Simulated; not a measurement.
# Dielectric function and optical constants of CdI2, part 2 of 2

Aim: the dielectric function of CdI2, and the optical constants that follow from it. The cell comes from an older database entry, whose edges can differ from later determinations, mostly by under a per cent.

DFT, PBEsol, plane-wave PAW, default files, scalar-relativistic, independent-particle optical response without local fields.

So far. Step 2 (Ground state and bands): There is a gap, 2.32 eV on the path, so no carriers' term is needed. The cell is left with a pressure of -0.4 GPa and forces up to 0.10 eV/Å, as it stands unrelaxed at this level.

## (3) Spectrum (continued)

The reflectivity at normal incidence has structure finer than the step of the table below, so its rows give means over 1 eV, whole bins alone (the curve runs from 0 to 14 eV). Peaks (eV: height): E ∥ x or y 3.9: 37.4, 5.8: 39.9, 6.8: 36.6, 8.3: 46.2, 9.7: 40.2; E ∥ z 2.9: 29.0, 5.8: 41.5, 7.2: 47.5, 8.3: 39.7, 9.5: 42.8, 11.6: 36.2, 12.9: 23.2.

Table of reflectivity at normal incidence by photon energy; means over each step:

```
photon energy (eV)  E ∥ x or y (%)  E ∥ z (%)
                 1            19.1       18.6
                 2            21.6       21.4
                 3            28.1       28.2
                 4            34.2       24.6
                 5            32.5       29.1
                 6            34.8       37.4
                 7            33.1       42.7
                 8            38.6       34.4
                 9            36.5       39.6
                10            37.7       36.6
                11            33.4       32.1
                12            24.3       26.4
                13            20.0       20.2
```

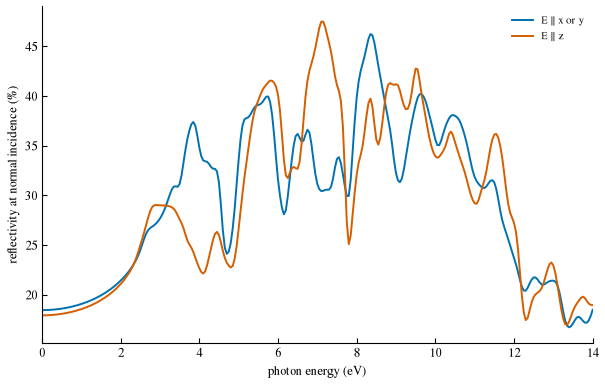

Reflectivity at normal incidence against photon energy.

Values under 1 per cm are given as 1. Absorption coefficient against photon energy:

```
photon energy (eV)  E ∥ x or y (1/cm)  E ∥ z (1/cm)
              0.00                  1             1
              1.00                  1             1
              2.00                  1             1
              3.00              88101         2.0e5
              4.00              6.3e5         3.4e5
              5.00              6.6e5         3.1e5
              6.00              9.9e5         1.3e6
              7.00              1.1e6         1.6e6
              8.00              1.6e6         1.3e6
              9.00              1.3e6         1.5e6
             10.00              1.3e6         1.3e6
             11.00              1.2e6         1.2e6
             12.00              1.0e6         1.0e6
             13.00              1.0e6         1.0e6
             14.00              1.1e6         1.0e6
```

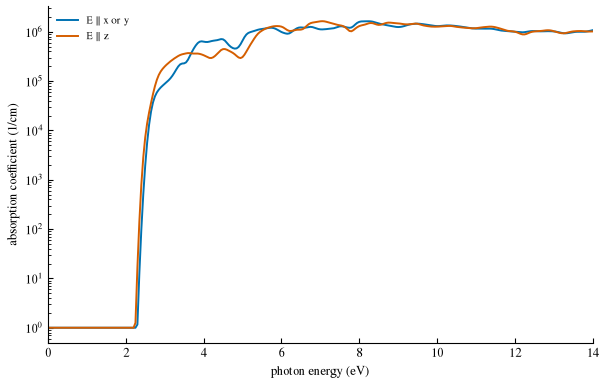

Absorption coefficient against photon energy.

The loss function −Im 1/ε at q → 0 has structure finer than the step of the table below, so its rows give means over 1 eV, whole bins alone (the curve runs from 0 to 14 eV). Peaks (eV: height): E ∥ x or y 13.2: 1.07; E ∥ z 12.2: 1.07, 13.2: 1.07.

The loss function −Im 1/ε at q → 0 by energy loss; means over each step:

```
energy loss (eV)  E ∥ x or y   E ∥ z
               1           0       0
               2      2.5e-5  1.1e-4
               3      0.0172  0.0357
               4      0.0653  0.0774
               5      0.0866  0.0599
               6       0.140   0.110
               7       0.181   0.132
               8       0.180   0.227
               9       0.289   0.250
              10       0.363   0.389
              11       0.570   0.533
              12       0.843   0.862
              13       0.961   0.937
```

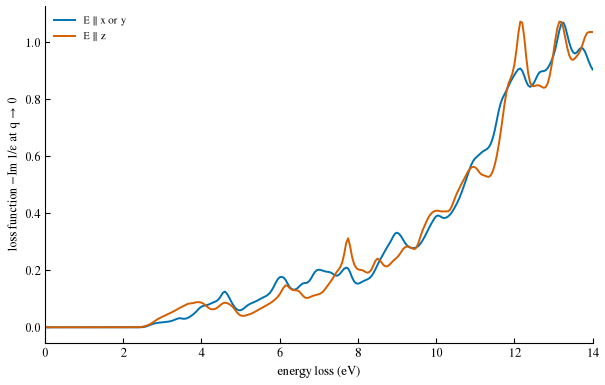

Loss function −Im 1/ε at q → 0 against energy loss.

At chosen wavelengths:

```
wavelength (nm)  n xy   k xy  R (%) xy     1/α xy   n z    k z  R (%) z      1/α z
           1064  2.57  0.000      19.3  over 1 mm  2.53  0.000     18.8  over 1 mm
            800  2.62  0.000      20.0  over 1 mm  2.59  0.000     19.6  over 1 mm
            532  2.85  0.000      23.1  over 1 mm  2.85  0.000     23.1     107 µm
            450  3.13  0.179      26.7     200 nm  3.25  0.293     28.4     122 nm
            308  2.95  1.541      34.4      16 nm  2.50  0.807     22.5      30 nm
            248  3.17  1.300      33.5      15 nm  2.99  0.606     26.6      33 nm
            193  2.00  1.842      35.5     8.3 nm  2.15  1.696     32.8     9.1 nm
```

Rows near the edge hang on the gap, which this functional as a rule makes too small, and phonon-assisted absorption is left out.

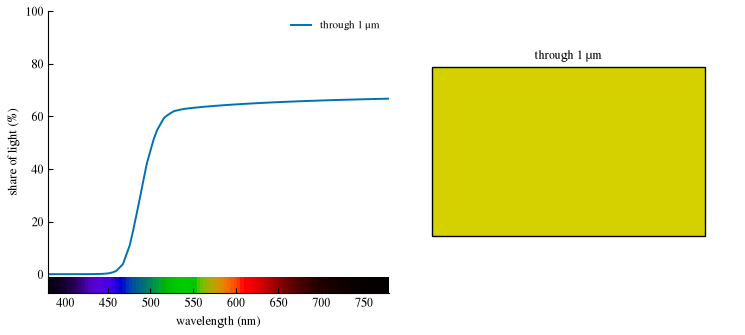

Light through 1 µm across the visible range, with the colour that it makes of daylight (sRGB).

A film 1 µm thick would pass 60 % of daylight and look yellow in transmission (x = 0.427, y = 0.510). A larger true gap would move the edge to shorter wavelengths and change the colour.

At 1064 nm the birefringence n(z) − n(x) is -0.037: the crystal is uniaxial negative at this level.

The f-sum over the summed bands holds 24.7 of the cell's 54 electrons outside the frozen cores, 32 of which lie in bands more than 12 eV below the Fermi level, whose transitions come at higher energies. Up to 14 eV the strength has a mean oscillator energy of 6.2 eV, close to the main peak.

## (4) Results

```
gap on the path                                                                                                                                     : 2.32 eV
least direct gap on the path                                                                                                                        : 2.51 eV
electronic dielectric constant ε∞, mean over x, y and z (by symmetry where fewer were run) (independent particles)                                  : 6.21
absorption onset, first axis (α over 10⁴ cm⁻¹, or the direct gap if that lies higher)                                                               : 2.58 eV
main peak of Im epsilon, first axis                                                                                                                 : 5.16 eV
photocurrent from vertical transitions in a film 500 nm thick on a perfect mirror (two passes), AM1.5G, no front reflection, all carriers collected : 5.40 mA/cm²
```

**Reading.** At this level (PBEsol, independent particles) CdI2 has a mean ε∞ = 6.21 and n = 2.53 at 1550 nm (E ∥ x); absorption sets in near 2.6 eV, and Im ε peaks at 5.2 eV (E ∥ x). The gap is indirect (2.32 eV), so absorption without phonons can begin only at the direct gap of 2.51 eV. The absorption coefficient passes 10⁴ cm⁻¹ at 2.58 eV, inside the visible range. Distinct maxima of Im ε, read by a parabola through the highest points, lie at 3.88 eV (10), 5.16 eV (11), 6.40 eV (7.4) and 7.95 eV (6.4) for E ∥ x or y. The static values by axis are 6.28 (xy), 6.09 (z). The f-sum over the summed bands holds 24.7 of the cell's 54 electrons outside the frozen cores, 32 of which lie in bands more than 12 eV below the Fermi level, whose transitions come at higher energies. Up to 14 eV the strength has a mean oscillator energy of 6.2 eV, close to the main peak. A film 1 µm thick would pass 60 % of daylight and look yellow in transmission (x = 0.427, y = 0.510). A larger true gap would move the edge to shorter wavelengths and change the colour. At 1064 nm the birefringence n(z) − n(x) is -0.037: the crystal is uniaxial negative at this level. Excitons and phonon-assisted transitions are missing, and so are local fields; PBEsol gaps are as a rule too small, which pulls the onset down and ε∞ up. In the base run ε includes the program's bounded estimate of what the bands above those summed add. Spin-orbit coupling is left out although heavy atoms are present.

Measured cost of the runs behind these results (PBEsol, CdI2, 3 atoms, k-mesh 7×7×4, cutoff 420 eV), all on 4 threads of Intel Xeon at 2.50GHz (Skylake/Cascade Lake), shared host:

| run | dense mesh | wall time |
| --- | --- | --- |
| SCF and bands | – | 5.9 s |
| SCF and optical response | 6×6×4 | 85 s |

[Logs are printed without paths, hosts, clocks, repeated set-up lines and the standing remarks that a program may print on its own settings, such as how far it seeks lower states.]

[Hosts, paths, dates, database ids (printed as entryN), source tags and the programs' standing remarks are cut or masked in the printed files.]
